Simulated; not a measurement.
# Nb₂O₅: geometry relaxation

System: Nb₂O₅ (14 atoms in the cell).
Method: DFT r2SCAN, scalar-relativistic, plane waves, PAW, no spin polarisation.

The structure derives from a Materials Project entry. It belongs to a series of runs on one base structure; here: 0 of 4 Nb sites taken by V, cell and atoms relaxed. Figures and captions count atoms from 1; the log counts them from 0 in places.

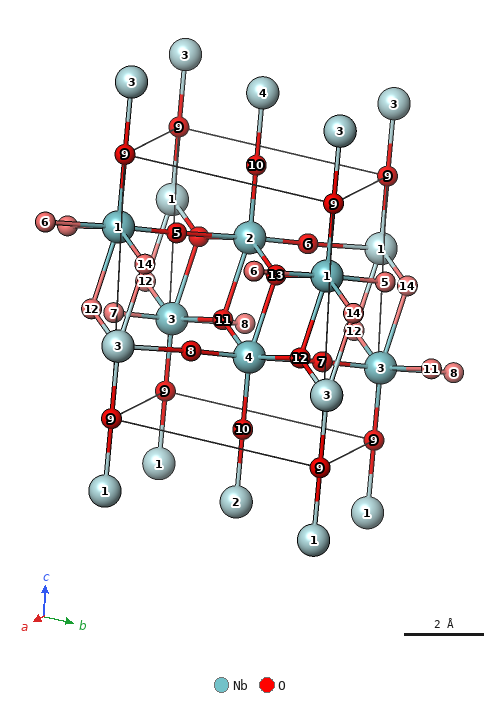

Fig. 1: The input geometry (ball-and-stick view of the cell of the calculation, seen slightly off an axis; neighbours outside the cell are drawn fainter; atoms are numbered from 1 in the order of the input). An atom can appear more than once, as a periodic image. Near neighbours in the periodic cell (some may lie outside the picture): Nb has 6 O at 1.77 to 2.21 Å; O has 2 Nb at 1.77 to 2.21 Å; O has 3 Nb at 1.99 to 2.20 Å.

### Input
```yaml
crystal:
  lattice:
    - [-0.0535874701, -3.8238570314, 3.9823766086]
    - [0.0535874701, -3.8238570314, -3.9823766086]
    - [6.4474698144, 1.9119285157, 0.0076902027]
  atoms:
    - { symbol: Nb, position: [0.8935661803, 0.960079532, 0.7072914246] }
    - { symbol: Nb, position: [0.3935661803, 0.460079532, 0.7072914246] }
    - { symbol: Nb, position: [0.1064338197, 0.039920468, 0.2927085754] }
    - { symbol: Nb, position: [0.6064338197, 0.539920468, 0.2927085754] }
    - { symbol: O, position: [0.6695775322, 0.181632742, 0.7024205484] }
    - { symbol: O, position: [0.1695775322, 0.681632742, 0.7024205484] }
    - { symbol: O, position: [0.3304224678, 0.818367258, 0.2975794516] }
    - { symbol: O, position: [0.8304224678, 0.318367258, 0.2975794516] }
    - { symbol: O, position: [0.0, 1.0, 0.0] }
    - { symbol: O, position: [0.5, 0.5, 0.0] }
    - { symbol: O, position: [0.3443808426, 0.3404100093, 0.3695817038] }
    - { symbol: O, position: [0.8443808426, 0.8404100093, 0.3695817038] }
    - { symbol: O, position: [0.6556191574, 0.6595899907, 0.6304182962] }
    - { symbol: O, position: [0.1556191574, 0.1595899907, 0.6304182962] }
basis:
  ecutwfc: 500
kpoints:
  mp_grid: { grid: [6, 6, 6] }
hamiltonian:
  xc: r2scan
scf:
  occupations: { method: gaussian, width: 0.02 }
output:
  forces: true
  stress: true
  eigenvalues: true
relax:
  adjacent_minimum: "off"
  f_tol: 0.015
  max_steps: 60
  cell: { stress_tol: 0.15 }
```

Machine: 2 threads of Arm Neoverse V2, 24 GiB of memory available, shared host.

Launched with:
```bash
dft run input.yaml --threads 2 --pin off --max-ram 5120MiB --backend cpu --events-out ev --progress --plain --runs-dir out
```

### Log
```
Engine: dft, aarch64-unknown-linux-gnu
Pseudopotentials: kind: paw
Pseudopotential: Nb, paw, valence charge 13, recommended cutoff 500 eV (meta_gga), Nb.paw
Pseudopotential: O, paw, valence charge 6, recommended cutoff 500 eV (meta_gga), O.paw
Functional definition: r2SCAN
  parameter k0 = 0.174
  parameter k1 = 0.065
  parameter a1 = 4.9479
  exchange = r2scan_x(k0 = k0, k1 = k1, a1 = a1)
  correlation = r2scan_c
Crystal: 14 atoms, lattice volume = 196.368 Å³
Basis set: ecut = 500 eV, 4965 PW (Γ), exchange–correlation on 180×180×200 points (64 copies of the dense FFT grid, shifted against one another)
Bands: 70, of which v1, the nominal top of the filled ones, is band 56 counted from 1 (55 counted from 0)
Symmetry: 4 space group operations
Space group: C2/m (ITA 12), of the structure as read, at distance tolerance 5.8e-5 Å
k-points: 112 of 216
Non-local potential: Nb, projectors of the file, l = 0: 3, l = 1: 2, l = 2: 2, l = 3: 1
Non-local potential: O, projectors of the file, l = 0: 2, l = 1: 2, l = 2: 1
PAW form: soft (Blöchl's): semilocal exchange-correlation on the pseudo side does not see the compensation charge
PAW frozen core: Nb, regenerated for the run's functional (the file was generated under x = pbe(κ = 0.804, μ = 0.2195149727645171), c = pbe(β = 0.06672455060314922))
PAW frozen core: O, regenerated for the run's functional (the file was generated under x = pbe(κ = 0.804, μ = 0.2195149727645171), c = pbe(β = 0.06672455060314922))
PAW one-centre angular grid: Nb, 590 points (default); XC on 160 Gauss nodes
PAW one-centre angular grid: O, 302 points (default); XC on 160 Gauss nodes
Initial density: superposition of atomic densities (neutral atoms: chi_scale 0, normalization atom), corrected by the library's trained network
Initial wavefunctions: pseudopotential atomic-orbital guess
Functional: x = r2scan, c = r2scan; τ floored in thin density (d = 2e-4 eV/Å³)
SCF iter   1: F=—  HF=-23954.693357 eV  |F-HF|=—  |Δ(HF+E_count)|=         —  Δρ=1.63e-2  dr2=6.96e-1  dr2_τ=1.04e0  ethr=1.77e-3  ⟨swp⟩=6.0  Hψ=28524  notcnv=0  defer=205
preconditioner: auto → Resta (q_TF=auto, 2.485 Å⁻¹)  ε∞=5.1  [insulator: Δε(μ)=3.070 eV  Ē_g=11.709 eV  σ=0.020 eV  W_gap=1.00  n_scr=46 (ndim 8)  ℏωp=23.7 eV  f_vac=0.162  D(μ)=0.00/eV (n_scr^D=0)  ε∞_Penn≈5.1]
SCF iter   2: F=—  HF=-23954.681802 eV  |F-HF|=—  |Δ(HF+E_count)|=   1.16e-2  Δρ=8.01e-3  dr2=4.90e-2  dr2_τ=4.37e-2  ethr=6.21e-4  ⟨swp⟩=2.1  Hψ=13446  notcnv=0  defer=959
SCF iter   3: F=—  HF=-23954.677087 eV  |F-HF|=—  |Δ(HF+E_count)|=   4.71e-3  Δρ=3.17e-3  dr2=1.22e-2  dr2_τ=1.23e-3  ethr=4.38e-5  ⟨swp⟩=2.0  Hψ=11522  notcnv=0  defer=959
SCF iter   4: F=—  HF=-23954.676615 eV  |F-HF|=—  |Δ(HF+E_count)|=   4.72e-4  Δρ=1.43e-3  dr2=2.66e-3  dr2_τ=3.34e-4  ethr=1.09e-5  ⟨swp⟩=2.0  Hψ=10518  notcnv=0  defer=959
SCF iter   5: F=—  HF=-23954.676476 eV  |F-HF|=—  |Δ(HF+E_count)|=   1.39e-4  Δρ=3.29e-4  dr2=1.69e-4  dr2_τ=2.46e-5  ethr=2.38e-6  ⟨swp⟩=2.0  Hψ=10464  notcnv=0  defer=959
SCF iter   6: F=—  HF=-23954.676566 eV  |F-HF|=—  |Δ(HF+E_count)|=   8.97e-5  Δρ=8.98e-5  dr2=2.50e-5  dr2_τ=1.87e-6  ethr=1.50e-7  ⟨swp⟩=3.0  Hψ=13805  notcnv=0  defer=959
SCF iter   7: F=—  HF=-23954.676533 eV  |F-HF|=—  |Δ(HF+E_count)|=   3.25e-5  Δρ=5.95e-5  dr2=7.04e-6  dr2_τ=8.13e-7  ethr=2.23e-8  ⟨swp⟩=2.0  Hψ=11029  notcnv=0  defer=959
SCF iter   8: F=—  HF=-23954.676534 eV  |F-HF|=—  |Δ(HF+E_count)|=   2.64e-7  Δρ=1.62e-5  dr2=6.57e-7  dr2_τ=8.09e-8  ethr=6.29e-9  ⟨swp⟩=2.0  Hψ=11283  notcnv=0  defer=959
SCF iter   9: F=-23954.676534 eV  HF=-23954.676534 eV  |F-HF|=1.11e-7  |Δ(HF+E_count)|=   4.48e-7  Δρ=3.70e-6  dr2=5.06e-8  dr2_τ=2.87e-9  ethr=8.93e-11  ⟨swp⟩=10.3  Hψ=33023  notcnv=0
SCF 1 converged in 9 iterations: F = -23954.676534 eV  dr2 = 5.06e-8
  greatest PAW one-centre occupation: 1.001 electrons in one spin orbital (limit 2), on the Nb atom at site 3 (counted from 0), in its partial waves of l = 0
relax step   1: F+E_penalty+E_count = -23954.67653411 eV  Δ(F+E_penalty+E_count) = +0.000e0 eV  max|allowed force component| = 1.684e-3 eV/Å  Δτ_max = 0.0000 Å  P = -0.003 GPa  Ω = 196.368 Å³  (9 SCF iters, dr2 threshold 1.00e-7 eV, accepted)
Initial density: handed on by an earlier stage of this run
Initial wavefunctions: pseudopotential atomic-orbital guess (no wavefunctions were taken with the density)
iter 1 solved again at ethr=4.28e-8 eV; its pass at ethr=3.10e-3 eV (dr2=4.79e-5 eV) is discarded
SCF iter   1: F=—  HF=-23954.676569 eV  |F-HF|=—  |Δ(HF+E_count)|=         —  Δρ=3.75e-6  dr2=5.16e-8  dr2_τ=2.82e-9  ethr=4.28e-8  ⟨swp⟩=4.0  Hψ=56281  notcnv=0
preconditioner: auto → Resta (q_TF=auto, 2.485 Å⁻¹)  ε∞=5.3  [insulator: Δε(μ)=2.735 eV  Ē_g=11.442 eV  σ=0.020 eV  W_gap=1.00  n_scr=46 (ndim 8)  ℏωp=23.7 eV  f_vac=0.162  D(μ)=0.00/eV (n_scr^D=0)  ε∞_Penn≈5.3]
SCF iter   2: F=—  HF=-23954.676534 eV  |F-HF|=—  |Δ(HF+E_count)|=   3.51e-5  Δρ=2.65e-6  dr2=2.79e-8  dr2_τ=8.58e-10  ethr=4.60e-11  ⟨swp⟩=2.6  Hψ=13425  notcnv=0
SCF iter   3: F=—  HF=-23954.676534 eV  |F-HF|=—  |Δ(HF+E_count)|=   6.57e-8  Δρ=2.48e-6  dr2=1.36e-8  dr2_τ=1.95e-9  ethr=2.49e-11  ⟨swp⟩=2.0  Hψ=11479  notcnv=0
SCF iter   4: F=-23954.676534 eV  HF=-23954.676534 eV  |F-HF|=3.71e-10  |Δ(HF+E_count)|=   5.89e-9  Δρ=5.39e-7  dr2=6.14e-10  dr2_τ=2.11e-10  ethr=1.12e-12  ⟨swp⟩=3.2  Hψ=32001  notcnv=0
SCF 2 converged in 4 iterations: F = -23954.676534 eV  dr2 = 6.14e-10
relax step   2: F+E_penalty+E_count = -23954.67653413 eV  Δ(F+E_penalty+E_count) = -1.369e-8 eV  max|allowed force component| = 1.661e-3 eV/Å  Δτ_max = 0.0000 Å  P = -0.003 GPa  Ω = 196.368 Å³  stress off target by 9.01e-3 GPa  SCF on the basis re-selected at this cell (its energy is not comparable with the rows above)  (4 SCF iters)
```

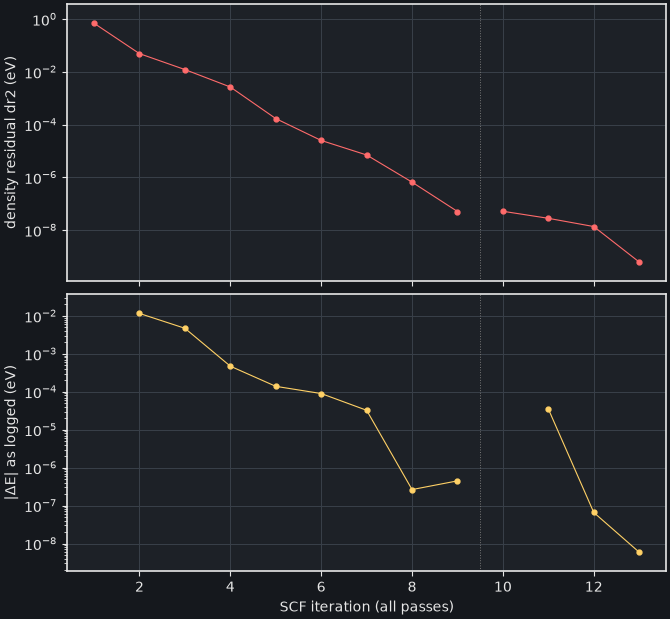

Fig. 2: Convergence of the self-consistent field: density residual dr2 and size of the energy change against the SCF iteration. The dotted lines part the SCF passes of the relaxation: geometry steps, rejected trials and re-solves on a re-selected basis. The passes take 9 and 4 iterations.

```
basis re-selected at this cell: Δ(F+E_penalty+E_count) = -1.369e-8 eV, ΔP = +0.000 GPa vs the last step (what re-selecting the basis moved, of the pressure what is left beyond the Pulay correction that the steps carried, after the strain that the cell walked since its last selection, with what the two solves' SCF thresholds leave and, on support functions, any second-order correction that the steps lacked; it is no measure of the basis error at this ecutwfc). This SCF's stress stands 9.01e-3 GPa from its target on what of the cell is left free (relax.cell.stress_tol is 1.50e-1 GPa) and its largest allowed force component is 1.66e-3 eV/Å (relax.f_tol is 1.50e-2 eV/Å): within both
SCF converged after 4 iterations
Free energy (F): -23954.676534 eV
Harris-Foulkes:  -23954.676534 eV  (|F-HF|=3.71e-10)
Internal energy: -23954.676534 eV  (E = F + TS)
E sigma→0 (E₀):  -23954.676534 eV
Fermi energy:    7.315783 eV
--- Per-component energies (eV) ---
  E_band       = -1066.071173
  E_kinetic    = 3330.435046
  E_local      = -9450.260850  (includes V_loc(G=0)·N_el)
  E_nonlocal   = 929.587176
  E_hartree    = 3395.250847
  E_xc         = -1411.435771
  E_vxc        = -2001.868065  (∫ρ·V_xc dr)
  E_paw        = -13953.487308  (= ΣΔE_a)
  E_vpaw       = -792.370688  (= ΣTr[D̂ρ^β])
  E_aug_tail   = 0.010554  (compensation charges beyond the density's cutoff)
  E_vtau       = 127.892433  (kinetic-family band-sum trace: ∫τ·v_τ [+ j·A + Jᵃ·Aᵃ] dr)
  E_ewald      = -6793.687096
  E_core_change = -1.089132  (= ΣΔE_core)
  E_smearing   = -0.000000  (= −TS)
  E_closure    = 0.000000  (closes the sum)
  Σ components = -23954.676534   (vs F -23954.676534, Δ=0.00e0)
--- Forces (eV/Å), atoms counted from 1 ---
  atom   1  Nb    -0.00121283    -0.00000000     0.00102091
  atom   2  Nb    -0.00121283    -0.00000000     0.00102091
  atom   3  Nb     0.00121283     0.00000000    -0.00102091
  atom   4  Nb     0.00121283     0.00000000    -0.00102091
  atom   5  O      0.00166114     0.00000165    -0.00062107
  atom   6  O      0.00166114     0.00000165    -0.00062107
  atom   7  O     -0.00166114    -0.00000165     0.00062107
  atom   8  O     -0.00166114    -0.00000165     0.00062107
  atom   9  O      0.00000000     0.00000000     0.00000000
  atom  10  O      0.00000000     0.00000000     0.00000000
  atom  11  O     -0.00019654    -0.00000134     0.00013439
  atom  12  O     -0.00019654    -0.00000134     0.00013439
  atom  13  O      0.00019654     0.00000134    -0.00013439
  atom  14  O      0.00019654     0.00000134    -0.00013439
  max |Σ_I F_I| component: 6.23e-19 eV/Å
--- Stress (GPa, compression-positive) ---
       -0.004352      -0.000054      -0.003519
       -0.000054       0.003082      -0.000009
       -0.003517      -0.000009      -0.006347
  P = ⅓ Tr σ = -0.0025 GPa (-0.025 kbar)
--- Band table (eV; the first three rows and the last of 112) ---
  k-point 0: bands = ["-50.4762", "-50.4581", "-50.4556", "-50.4516", "-26.1337", "-26.1216", "-26.1032", "-26.0923", "-26.0634", "-25.9596", "-25.9474", "-25.8899", "-25.8464", "-25.8028", "-25.7737", "-25.7722", "-12.8369", "-12.2741", "-11.8861", "-11.5562", "-11.5359", "-11.4743", "-11.4350", "-11.2659", "-10.3442", "-10.3310", "0.6110", "0.7504", "0.9364", "1.1425", "1.2972", "1.3314", "1.4163", "1.4737", "1.4772", "1.6052", "2.4689", "2.8154", "2.8390", "3.0824", "3.1158", "3.6187", "3.7550", "3.8649", "3.9756", "4.2311", "4.3743", "4.4756", "4.4770", "4.7351", "4.8630", "4.9960", "5.1895", "5.5108", "5.7978", "5.9481", "8.9229", "9.2695", "9.3040", "9.5563", "10.7969", "10.8136", "11.0514", "11.2871", "11.7274", "11.8156", "11.9182", "12.0449", "12.3442", "12.8602"]
  k-point 1: bands = ["-50.4756", "-50.4581", "-50.4556", "-50.4522", "-26.1234", "-26.1134", "-26.1022", "-26.0923", "-26.0615", "-25.9597", "-25.9478", "-25.8917", "-25.8477", "-25.8019", "-25.7937", "-25.7725", "-12.8032", "-12.2799", "-11.8865", "-11.5654", "-11.5554", "-11.4984", "-11.4064", "-11.2663", "-10.3442", "-10.3310", "0.6259", "0.7369", "0.8438", "0.9455", "1.0994", "1.3657", "1.3975", "1.4833", "1.6154", "2.0099", "2.3792", "2.4581", "3.1181", "3.2326", "3.4123", "3.5554", "3.7535", "3.7721", "4.0818", "4.1759", "4.1802", "4.4831", "4.5013", "4.7369", "4.8690", "4.9461", "5.1674", "5.5006", "5.8330", "5.9259", "8.8471", "9.3446", "9.3620", "9.4850", "10.7484", "10.8837", "10.9385", "11.2934", "11.7650", "11.7971", "12.0910", "12.1428", "12.3024", "12.5565"]
  k-point 2: bands = ["-50.4744", "-50.4581", "-50.4556", "-50.4535", "-26.1234", "-26.1022", "-26.0923", "-26.0615", "-26.0598", "-25.9661", "-25.9443", "-25.8917", "-25.8500", "-25.8479", "-25.8019", "-25.7701", "-12.7284", "-12.2956", "-11.8865", "-11.6363", "-11.5554", "-11.5032", "-11.3843", "-11.2663", "-10.3442", "-10.3310", "0.4906", "0.6259", "0.7369", "0.9455", "1.0994", "1.2761", "1.3975", "1.4833", "1.6154", "2.3792", "2.4581", "2.5495", "3.1937", "3.4123", "3.4428", "3.5016", "3.6247", "3.7535", "4.0375", "4.1759", "4.2330", "4.4928", "4.5590", "4.7409", "4.8201", "4.8861", "5.1231", "5.5006", "5.8330", "5.9259", "8.7326", "9.3478", "9.3620", "9.4618", "10.7475", "10.7484", "11.0334", "11.2934", "11.7650", "11.8971", "11.9085", "12.1428", "12.3024", "12.5618"]
  k-point 111: bands = ["-50.4712", "-50.4605", "-50.4579", "-50.4519", "-26.1281", "-26.1144", "-26.1005", "-26.0848", "-25.9801", "-25.9587", "-25.9437", "-25.9056", "-25.8838", "-25.8458", "-25.8065", "-25.7645", "-12.6172", "-12.2878", "-11.9434", "-11.6191", "-11.5848", "-11.4401", "-11.4221", "-11.2770", "-10.4188", "-10.3057", "0.3825", "0.7521", "0.7874", "0.8597", "0.8922", "1.1590", "1.1908", "2.0216", "2.3502", "2.4115", "2.7285", "2.9323", "3.1313", "3.1568", "3.3974", "3.4907", "3.5227", "3.6095", "4.0076", "4.0982", "4.3486", "4.4463", "4.4478", "4.4489", "4.7438", "4.8418", "4.8937", "4.9297", "5.0119", "5.8183", "9.0353", "9.3881", "9.8193", "10.2547", "10.6729", "10.9325", "11.0856", "11.2433", "11.5154", "11.6634", "11.8010", "12.1958", "12.2448", "12.4615"]
--- Relaxed structure (1 steps of the walk, 1 accepted, 1 SCFs on fresh bases) ---
  F+E_penalty+E_count = -23954.67653413 eV   max|allowed force component| = 1.661e-3 eV/Å   (the final SCF, on the basis selected at the relaxed cell)
  cell:  # Å, volume = 196.3678 Å³
    - [-0.0535874701, -3.8238570314, 3.9823766086]
    - [0.0535874701, -3.8238570314, -3.9823766086]
    - [6.4474698144, 1.9119285157, 0.0076902027]
  atoms:
    - { symbol: Nb, position: [0.8935661803, 0.9600795319999998, 0.7072914246] }
    - { symbol: Nb, position: [0.3935661803, 0.46007953200000007, 0.7072914246] }
    - { symbol: Nb, position: [0.10643381970000002, 0.03992046800000001, 0.2927085754] }
    - { symbol: Nb, position: [0.6064338196999999, 0.539920468, 0.2927085754] }
    - { symbol: O, position: [0.6695775321999999, 0.18163274199999996, 0.7024205484] }
    - { symbol: O, position: [0.1695775322, 0.6816327420000001, 0.7024205484] }
    - { symbol: O, position: [0.33042246780000006, 0.818367258, 0.29757945159999993] }
    - { symbol: O, position: [0.8304224678, 0.31836725799999993, 0.2975794516] }
    - { symbol: O, position: [0.0, 1.0, -1.734723475976807e-18] }
    - { symbol: O, position: [0.5, 0.5, 0.0] }
    - { symbol: O, position: [0.34438084259999996, 0.3404100092999999, 0.3695817037999999] }
    - { symbol: O, position: [0.8443808425999999, 0.8404100092999999, 0.3695817037999999] }
    - { symbol: O, position: [0.6556191573999999, 0.6595899907, 0.6304182961999999] }
    - { symbol: O, position: [0.1556191574, 0.15958999069999996, 0.6304182961999999] }
```

### Trajectory as extended XYZ (Å, eV, eV/Å), 2 frames, from step=1 to step=2
```
14
Lattice="-0.0536 -3.8239 3.9824 0.0536 -3.8239 -3.9824 6.4475 1.9119 0.0077" Properties=species:S:1:pos:R:3:forces:R:3 step=1 energy=-23954.67653 pressure_GPa=-0.00
Nb    4.5638   -5.7358   -0.2594   -0.0012   0.0000   0.0010
Nb    4.5638   -1.9119   -0.2594   -0.0012   0.0000   0.0010
Nb    1.8837    0.0000    0.2671    0.0012   0.0000  -0.0010
Nb    1.8837   -3.8239    0.2671    0.0012   0.0000  -0.0010
O     4.5027   -1.9119    1.9486    0.0017   0.0000  -0.0006
O     4.5563   -1.9119   -2.0338    0.0017   0.0000  -0.0006
O     1.9448   -3.8239   -1.9409   -0.0017   0.0000   0.0006
O     1.8912   -3.8239    2.0415   -0.0017   0.0000   0.0006
O     0.0536   -3.8239   -3.9824    0.0000   0.0000   0.0000
O     0.0000   -3.8239    0.0000    0.0000   0.0000   0.0000
O     2.3827   -1.9119    0.0187   -0.0002   0.0000   0.0001
O     2.3827   -5.7358    0.0187   -0.0002   0.0000   0.0001
O     4.0648   -3.8239   -0.0110    0.0002   0.0000  -0.0001
O     4.0648    0.0000   -0.0110    0.0002   0.0000  -0.0001
14
Lattice="-0.0536 -3.8239 3.9824 0.0536 -3.8239 -3.9824 6.4475 1.9119 0.0077" Properties=species:S:1:pos:R:3:forces:R:3 step=2 energy=-23954.67653 pressure_GPa=-0.00
Nb    4.5638   -5.7358   -0.2594   -0.0012   0.0000   0.0010
Nb    4.5638   -1.9119   -0.2594   -0.0012   0.0000   0.0010
Nb    1.8837    0.0000    0.2671    0.0012   0.0000  -0.0010
Nb    1.8837   -3.8239    0.2671    0.0012   0.0000  -0.0010
O     4.5027   -1.9119    1.9486    0.0017   0.0000  -0.0006
O     4.5563   -1.9119   -2.0338    0.0017   0.0000  -0.0006
O     1.9448   -3.8239   -1.9409   -0.0017   0.0000   0.0006
O     1.8912   -3.8239    2.0415   -0.0017   0.0000   0.0006
O     0.0536   -3.8239   -3.9824    0.0000   0.0000   0.0000
O     0.0000   -3.8239    0.0000    0.0000   0.0000   0.0000
O     2.3827   -1.9119    0.0187   -0.0002   0.0000   0.0001
O     2.3827   -5.7358    0.0187   -0.0002   0.0000   0.0001
O     4.0648   -3.8239   -0.0110    0.0002   0.0000  -0.0001
O     4.0648    0.0000   -0.0110    0.0002   0.0000  -0.0001
```

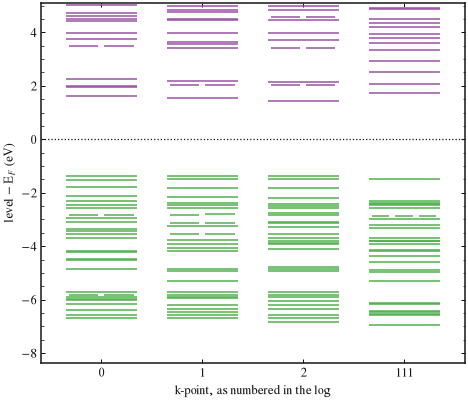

Fig. 3: Kohn–Sham levels near the Fermi level (dotted) at the few k-points that the log prints; levels within 0.02 eV of each other stand side by side. Among these points the highest filled and lowest empty levels are 2.78 eV apart; the gap on the full mesh, 2.74 eV, has an edge at a point that isn't printed.

### Summary

```tsv
quantity	value
outcome	converged
space group (tolerance 0.01 Å)	C2/m (12)
electrons treated	112
free energy	−23954.6765 eV
Fermi energy	7.316 eV
gap on the k-point mesh	2.74 eV
pressure	0.00 GPa
final volume	196.37 Å³
largest force (length of the vector) at the end	0.002 eV/Å
final cell	a = 5.521 Å, b = 5.521 Å, c = 6.725 Å, α = 100.86°, β = 101.85°, γ = 92.33°
wall time	3.2 min (CPU time 6.3 min)
peak memory	1.7 GiB
```
